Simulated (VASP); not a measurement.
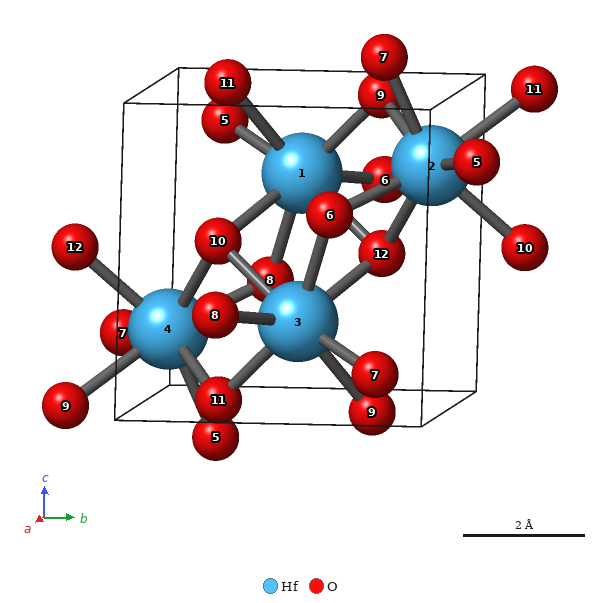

Figure 1. The structure (ball-and-stick view of the cell of the calculation, seen slightly off an axis; bonded neighbours outside the cell are drawn too; atoms are numbered from 1 in the order of the input). An atom can appear more than once, as a periodic image.

Dielectric calculation of HfO₂ (part 1 of 2)

The run: dielectric calculation of HfO₂ (P2₁/c, 12 atoms in the cell). Method and program: Kohn-Sham DFT of a periodic cell, LDA, VASP PAW LDA potentials, recommended, no spin polarisation (VASP 6.6.1).

The structure derives from an entry of the Crystallography Open Database. It belongs to a series of runs on one base structure; here: grid = ENCUT=340 k=2x2x2 EDIFF=1e-08 PREC=Accurate LREAL=False SIGMA=0.01.

OSZICAR:
```
N       E                     dE             d eps       ncg     rms          rms(c)
DAV:   1     0.465016559992E+03    0.46502E+03   -0.40069E+04   832   0.122E+03
DAV:   2    -0.125527625566E+03   -0.59054E+03   -0.57625E+03  1040   0.360E+02
DAV:   3    -0.152886854862E+03   -0.27359E+02   -0.27293E+02   976   0.763E+01
DAV:   4    -0.153230097677E+03   -0.34324E+00   -0.34262E+00  1016   0.930E+00
DAV:   5    -0.153237092359E+03   -0.69947E-02   -0.69893E-02   988   0.117E+00    0.112E+02
DAV:   6    -0.134005568353E+03    0.19232E+02   -0.10404E+02   916   0.402E+01    0.938E+01
DAV:   7    -0.133387846362E+03    0.61772E+00   -0.58672E+00  1016   0.119E+01    0.491E+01
DAV:   8    -0.133276554498E+03    0.11129E+00   -0.42798E-01   996   0.336E+00    0.676E+00
DAV:   9    -0.133249003614E+03    0.27551E-01   -0.10071E-01   968   0.169E+00    0.338E+00
DAV:  10    -0.133247364232E+03    0.16394E-02   -0.14996E-02  1000   0.554E-01    0.166E-01
[... 117 further cycles ...]
RMM:   6    -0.150774378825E+01   -0.55367E-02   -0.43676E-04  1338   0.898E-02    0.802E-02
RMM:   7    -0.150896385683E+01   -0.12201E-02   -0.50761E-05  1321   0.266E-02    0.437E-02
RMM:   8    -0.150905320671E+01   -0.89350E-04   -0.81291E-06  1418   0.898E-03    0.542E-03
RMM:   9    -0.150906425547E+01   -0.11049E-04   -0.32294E-06  1379   0.308E-03    0.403E-03
RMM:  10    -0.150906985092E+01   -0.55955E-05   -0.24628E-06  1415   0.157E-03    0.807E-04
RMM:  11    -0.150906956507E+01    0.28585E-06   -0.20933E-06  1441   0.122E-03    0.297E-04
RMM:  12    -0.150906895225E+01    0.61282E-06   -0.15259E-06  1421   0.107E-03    0.203E-04
RMM:  13    -0.150906915801E+01   -0.20576E-06   -0.21214E-06  1171   0.101E-03    0.482E-05
RMM:  14    -0.150906908018E+01    0.77829E-07   -0.25636E-06  1204   0.100E-03    0.132E-05
RMM:  15    -0.150906910777E+01   -0.27592E-07   -0.23920E-06  1122   0.998E-04    0.540E-06
```

Parts of OUTCAR:
```
SYSTEM = HfO2
   PREC = Accurate
   ENCUT = 340
   EDIFF = 1E-8
   ISMEAR = 0
   LREAL = .False.
   LASPH = .True.
   NELM = 100
   ISIF = 2
   GGA = CA
   LEPSILON = .True.

 Found      8 irreducible k-points:

 Following reciprocal coordinates:
            Coordinates               Weight
  0.000000  0.000000  0.000000      1.000000
  0.500000  0.000000  0.000000      1.000000
  0.000000  0.500000  0.000000      1.000000
  0.500000  0.500000  0.000000      1.000000
  0.000000  0.000000  0.500000      1.000000
  0.500000  0.000000  0.500000      1.000000
   k-points           NKPTS =      8   k-points in BZ     NKDIM =      8   number of bands    NBANDS=     52
   number of dos      NEDOS =    301   number of ions     NIONS =     12
   total plane-waves  NPLWV =  32768
   dimension x,y,z NGX =    32 NGY =   32 NGZ =   32
   dimension x,y,z NGXF=    64 NGYF=   64 NGZF=   64
   ions per type =               4   8
   NGX,Y,Z   is equivalent  to a cutoff of  10.39, 10.26, 10.07 a.u.
   NGXF,Y,Z  is equivalent  to a cutoff of  20.79, 20.52, 20.14 a.u.
 SYSTEM =  HfO2
   PREC   = accura    normal or accurate (medium, high low for compatibility)
   ISTART =      0    job   : 0-new  1-cont  2-samecut
   ICHARG =      2    charge: 1-file 2-atom 10-const
   ISPIN  =      1    spin polarized calculation?
   LNONCOLLINEAR =      F non collinear calculations
   LSORBIT =      F    spin-orbit coupling
   LASPH  =      T    aspherical Exc in radial PAW
   ENCUT  =  340.0 eV  24.99 Ry    5.00 a.u.   7.69  7.80  7.94*2*pi/ulx,y,z
   NELM   =    100;   NELMIN=  2; NELMDL= -5     # of ELM steps
   EDIFF  = 0.1E-07   stopping-criterion for ELM
   LREAL  =      F    real-space projection
   EDIFFG = 0.1E-06   stopping-criterion for IOM
   NSW    =      0    number of steps for IOM
   IBRION =     -1    ionic relax: 0-MD 1-quasi-New 2-CG
   NFREE  =      0    steps in history (QN), initial steepest desc. (CG)
   ISIF   =      2    stress and relaxation
   ISYM   =      2    0-nonsym 1-usesym 2-fastsym
   POTIM  = 0.5000    time-step for ionic-motion
   TEBEG  =    0.0;   TEEND  =   0.0 temperature during run
   PSTRESS=    0.0 pullay stress
   NELECT =      88.0000    total number of electrons
   NUPDOWN=      -1.0000    fix difference up-down
   EMIN   =  10.00;   EMAX   =-10.00  energy-range for DOS
   EFERMI =   0.00;   METHOD = LEGACY
   ISMEAR =     0;   SIGMA  =   0.01  broadening in eV -4-tet -1-fermi 0-gaus
   EFERMI_NEDOS =   21; number of points for ismear=-14 and -15
   IALGO  =     38    algorithm
   IMIX   =      4    mixing-type and parameters
     AMIX     =   0.40;   BMIX     =  1.00
     AMIX_MAG =   1.60;   BMIX_MAG =  1.00
  volume/ion in A,a.u.               =      11.53        77.82
  Fermi-wavevector in a.u.,A,eV,Ry     =   1.407818  2.660390 26.966087  1.981952
  Thomas-Fermi vector in A             =   2.530039
   LORBIT       =      0    0 simple, 1 ext, 2 COOP (PROOUT), +10 PAW based schemes
   GGA     = CA    functional components
   LHFCALC =     F    Hartree Fock is set to
   AEXX    =    0.0000 exact exchange contribution
   IVDW    =     0    specifies the selected vdW correction
   LEPSILON=     T    determine dielectric tensor
   LRPA    =     F    only Hartree local field effects (RPA)
 non-spin polarized calculation
 Gauss-broadening in eV      SIGMA  =   0.01
  energy-cutoff  :      340.00
  volume of cell :      138.38
 maximum number of plane-waves:      1992
 NGX is ok and might be reduce to    32
   NGX = 15   NGY = 15   NGZ = 15

--------------------------------------- Ionic step        1  -------------------------------------------

 number of electron      88.0000013 magnetization

 E-fermi :   2.8950     XC(G=0): -11.9185     alpha+bet :-11.9859

 val. band max:        2.8206127351   @ k =   0.0000   0.0000   0.0000
 cond. band min:       6.7706919672   @ k =   0.5000   0.0000   0.0000
 fundamental gap:      3.9500792321
 Fermi energy:         2.8949543497

 k-point     1 :       0.0000    0.0000    0.0000
  band No.  band energies     occupation
      1     -26.5203      2.00000
      2     -26.4884      2.00000
      3     -26.4616      2.00000
      4     -26.2635      2.00000
      5     -26.2040      2.00000
      6     -26.1622      2.00000
      7     -26.1404      2.00000
      8     -26.1009      2.00000
      9     -26.0734      2.00000
     10     -26.0625      2.00000
     11     -26.0101      2.00000
     12     -25.9586      2.00000
     13     -15.0069      2.00000
     14     -13.5949      2.00000
     15     -13.4317      2.00000
     16     -13.4179      2.00000
     17     -12.9142      2.00000
     18     -12.8587      2.00000
     19     -12.7829      2.00000
     20     -12.6568      2.00000
     21      -2.7390      2.00000
     22      -2.6349      2.00000
     23      -2.1112      2.00000
     24      -1.8884      2.00000
     25      -1.7715      2.00000
     26      -1.4315      2.00000
     27      -0.5875      2.00000
     28      -0.3237      2.00000
     29      -0.1790      2.00000
     30       0.0072      2.00000
     31       0.0735      2.00000
     32       0.1913      2.00000
     33       0.7924      2.00000
     34       0.9011      2.00000
     35       0.9468      2.00000
     36       0.9834      2.00000
     37       1.2205      2.00000
     38       1.6736      2.00000
     39       1.7385      2.00000
     40       1.8111      2.00000
     41       2.2784      2.00000
     42       2.2858      2.00000
     43       2.6602      2.00000
     44       2.8206      2.00000
     45       7.1859      0.00000
     46       7.7694      0.00000
     47       7.9590      0.00000
     48       8.1730      0.00000
     49       8.3593      0.00000
     50       8.6117      0.00000
     51       8.8985      0.00000
     52       9.0384      0.00000

 k-point     2 :       0.5000    0.0000    0.0000
  band No.  band energies     occupation
      1     -26.4665      2.00000
      2     -26.3578      2.00000
      3     -26.3210      2.00000
      4     -26.3115      2.00000
      5     -26.2924      2.00000
      6     -26.2034      2.00000
      7     -26.1682      2.00000
      8     -26.1444      2.00000
      9     -26.0725      2.00000
     10     -26.0724      2.00000
     11     -26.0408      2.00000
     12     -26.0362      2.00000
     13     -14.3887      2.00000
     14     -13.5263      2.00000
     15     -13.4615      2.00000
     16     -13.4613      2.00000
     17     -13.3594      2.00000
     18     -12.8758      2.00000
     19     -12.8580      2.00000
     20     -12.7535      2.00000
     21      -2.8124      2.00000
     22      -2.2172      2.00000
     23      -1.7125      2.00000
     24      -1.6098      2.00000
     25      -1.5555      2.00000
     26      -1.5032      2.00000
     27      -0.8316      2.00000
     28      -0.6033      2.00000
     29      -0.6002      2.00000
     30      -0.2051      2.00000
     31      -0.0005      2.00000
     32       0.2532      2.00000
     33       0.6007      2.00000
     34       0.8529      2.00000
     35       1.1489      2.00000
     36       1.1930      2.00000
     37       1.4156      2.00000
     38       1.5054      2.00000
     39       1.5777      2.00000
     40       1.9595      2.00000
     41       2.1379      2.00000
     42       2.2530      2.00000
     43       2.3173      2.00000
     44       2.7326      2.00000
     45       6.7707      0.00000
     46       7.8290      0.00000
     47       7.9206      0.00000
     48       7.9619      0.00000
     49       8.4987      0.00000
     50       8.5355      0.00000
     51       8.6558      0.00000
     52       9.2022      0.00000

 k-point     3 :       0.0000    0.5000    0.0000
  band No.  band energies     occupation
      1     -26.4143      2.00000
      2     -26.4143      2.00000
      3     -26.3229      2.00000
      4     -26.3229      2.00000
      5     -26.2593      2.00000
      6     -26.2593      2.00000
      7     -26.1376      2.00000
      8     -26.1376      2.00000
      9     -26.1127      2.00000
     10     -26.1127      2.00000
     11     -25.9942      2.00000
     12     -25.9942      2.00000
     13     -14.1024      2.00000
     14     -14.1024      2.00000
     15     -13.3490      2.00000
     16     -13.3490      2.00000
     17     -13.0528      2.00000
     18     -13.0528      2.00000
     19     -12.8807      2.00000
     20     -12.8807      2.00000
     21      -2.3165      2.00000
     22      -2.3165      2.00000
     23      -1.6401      2.00000
     24      -1.6401      2.00000
     25      -1.1357      2.00000
     26      -1.1357      2.00000
     27      -0.9497      2.00000
     28      -0.9497      2.00000
     29      -0.7346      2.00000
     30      -0.7346      2.00000
     31       0.1852      2.00000
     32       0.1852      2.00000
     33       0.7074      2.00000
     34       0.7074      2.00000
     35       1.0975      2.00000
     36       1.0975      2.00000
     37       1.5232      2.00000
     38       1.5232      2.00000
     39       1.7368      2.00000
     40       1.7368      2.00000
     41       2.0175      2.00000
     42       2.0175      2.00000
     43       2.3913      2.00000
     44       2.3913      2.00000
     45       7.7710      0.00000
     46       7.7710      0.00000
     47       8.2621      0.00000
     48       8.2621      0.00000
     49       8.6193      0.00000
     50       8.6193      0.00000
     51       8.8872      0.00000
     52       8.8872      0.00000

 k-point     4 :       0.5000    0.5000    0.0000
  band No.  band energies     occupation
      1     -26.4236      2.00000
      2     -26.4236      2.00000
      3     -26.3540      2.00000
      4     -26.3540      2.00000
      5     -26.2490      2.00000
      6     -26.2490      2.00000
      7     -26.1407      2.00000
      8     -26.1407      2.00000
      9     -26.0599      2.00000
     10     -26.0599      2.00000
     11     -26.0173      2.00000
     12     -26.0173      2.00000
     13     -13.9723      2.00000
     14     -13.9723      2.00000
     15     -13.3352      2.00000
     16     -13.3352      2.00000
     17     -13.2198      2.00000
     18     -13.2198      2.00000
     19     -12.8620      2.00000
     20     -12.8620      2.00000
     21      -1.7893      2.00000
     22      -1.7893      2.00000
     23      -1.4958      2.00000
     24      -1.4958      2.00000
     25      -1.3769      2.00000
     26      -1.3769      2.00000
     27      -1.0449      2.00000
     28      -1.0449      2.00000
     29      -0.1942      2.00000
     30      -0.1942      2.00000
     31      -0.0082      2.00000
     32      -0.0082      2.00000
     33       0.7011      2.00000
     34       0.7011      2.00000
     35       0.9363      2.00000
     36       0.9363      2.00000
     37       1.2693      2.00000
     38       1.2693      2.00000
     39       1.4216      2.00000
     40       1.4216      2.00000
     41       1.9319      2.00000
     42       1.9319      2.00000
     43       2.2428      2.00000
     44       2.2428      2.00000
     45       7.5113      0.00000
     46       7.5113      0.00000
     47       7.9496      0.00000
     48       7.9496      0.00000
     49       8.7357      0.00000
     50       8.7357      0.00000
     51       8.9967      0.00000
     52       9.0006      0.00000
```

The command was `mpirun -np 1 vasp_std > vasp.out`.
